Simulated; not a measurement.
# How fast a defect catches a hole: V_H in MgH₂

An H vacancy (V_H) in MgH₂ (P4₂/mnm), in a supercell of 216 atoms. It takes up a hole and goes from charge 0 to +1, without light: the energy goes into the lattice (PBEsol curves).

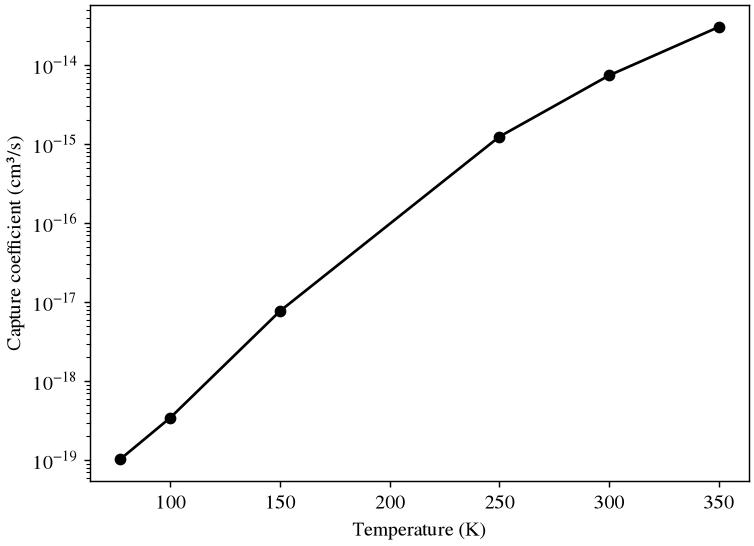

At 300 K the coefficient is 7.4 × 10⁻¹⁵ cm³/s. With 1 × 10¹⁷ such defects per cm³ a free hole would last about 0.0014 s if nothing else caught it; capture with light isn't counted. From 77 to 350 K it changes by a factor of 300000, upwards, as is usual for capture by vibrations. Only one effective coordinate of the defect is counted, no long-range polar vibration of the host. In PBEsol each capture sets 2.46 eV free, which goes into vibrations; as the gap is too small there, the true figure may well be larger. Such rates depend exponentially on the curves, so errors of a power of ten or more are common, and a semilocal functional misplaces the level.

Unless a measurement is named, the values are calculated.

Wall times in the study that this comes from, which may hold more runs than are used here, all on 4 threads of Arm Neoverse V2, shared host:

| run | level | formula | atoms | charge | k-mesh | cutoff | runs | wall time |
| --- | --- | --- | --- | --- | --- | --- | --- | --- |
| relaxation of atoms | PBEsol | Mg72H143 | 215 | +1 | 1×1×1 | 420 eV | 1 | 2.1 min |
| relaxation of atoms | PBEsol, spin-polarised | Mg72H143 | 215 | 0 | 1×1×1 | 420 eV | 1 | 4.3 min |
| relaxation of atoms | PBEsol | MgH2 | 12 | 0 | 3×3×2 | 420 eV | 1 | 0.84 s |
| SCF, from a saved state | PBEsol | Mg72H143 | 215 | +1 | 1×1×1 | 420 eV | 6 | 23 to 51 s each |
| SCF, from a saved state | PBEsol, spin-polarised | Mg72H143 | 215 | 0 | 1×1×1 | 420 eV | 6 | 48 s to 2.3 min each |
| SCF and fields at the nuclei, from a saved state | PBEsol, spin-polarised | Mg72H143 | 215 | 0 | 1×1×1 | 420 eV | 1 | 75 s |
| SCF | PBEsol | MgH2 | 12 | 0 | 3×3×2 | 420 eV | 1 | 0.61 s |
| SCF and bands | PBEsol | MgH2 | 6 | 0 | 6×6×9 | 420 eV | 2 | 2.3 s each |
| SCF | PBEsol, spin-polarised | Mg72H143 | 215 | 0 | 1×1×1 | 820 eV | 1 | 4.1 min |
| SCF, from a saved state | PBEsol, spin-polarised | Mg72H143 | 215 | 0 | 1×1×1 | 820 eV | 4 | 4.2 to 4.5 min each |
| SCF and states at listed k-points, from a saved state | PBEsol | MgH2 | 6 | 0 | 6×6×9 | 420 eV | 1 | 0.58 s |
| capture-carriers (post-processing) | PBEsol | Mg72H143 | 215 | +1 | – | – | 1 | 0.3 s |

Each time is that of one step. Some steps read the files of earlier runs, which need not all be listed here.
